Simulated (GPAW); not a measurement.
# The Cu K absorption edge of CuSe₂ with and without a core hole

CuSe₂ in the orthorhombic space group Pnnm; a = 5.025 Å, b = 6.194 Å and c = 3.745 Å. The absorbing Cu atom has six Se at 2.56 Å as nearest neighbours. The Cu K edge was computed with LDA in GPAW, from dipole transitions into the empty bands. The lines are broadened by a Gaussian of 1.55 eV full width that widens to 3.5 eV at 25 eV.

Both curves are for the same site and scaled to the same mean over the first 20 eV, so a change of the whole doesn't show. Each counts energy from its own Fermi level.

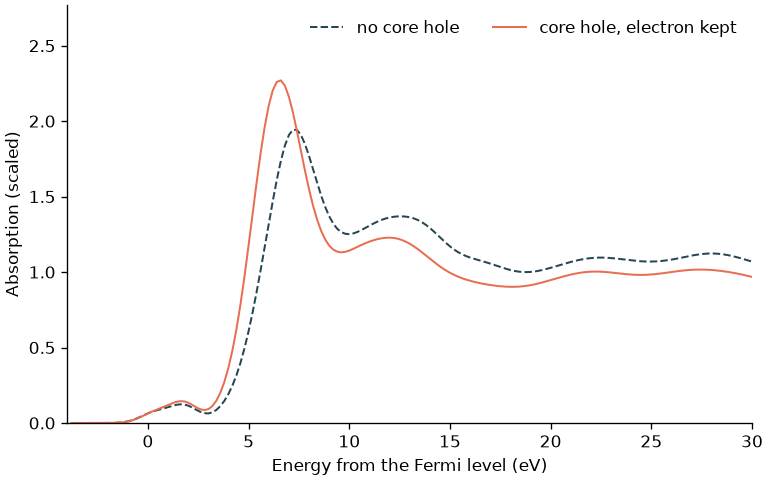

With the hole, the first 6 eV of the scaled curve hold 1.7 times the weight that they hold without it. Point by point the curves differ by up to 35 % of the greatest height. One expects this: the hole pulls the empty states of its own atom down. A strong maximum moves from 7.3 to 6.5 eV. Only 8.0 Å part a hole from its images, so a larger cell could change the shape somewhat.

Run times and hardware (GPAW, LDA, CuSe2, cutoff 430 eV), all on 4 MPI ranks of Arm Neoverse V2, shared host:

| run | atoms | k-mesh | spectrum's k-mesh | empty bands | core hole | wall time |
| --- | --- | --- | --- | --- | --- | --- |
| SCF | 6 | 5×4×7 | – | – | – | 15 s |
| core-level spectrum | 6 | 7×6×9 | 5×4×7 | 72 | – | 69 s |
| core-level spectrum | 24 | 4×4×4 | 4×4×4 | 279 | XCH | 21 min |
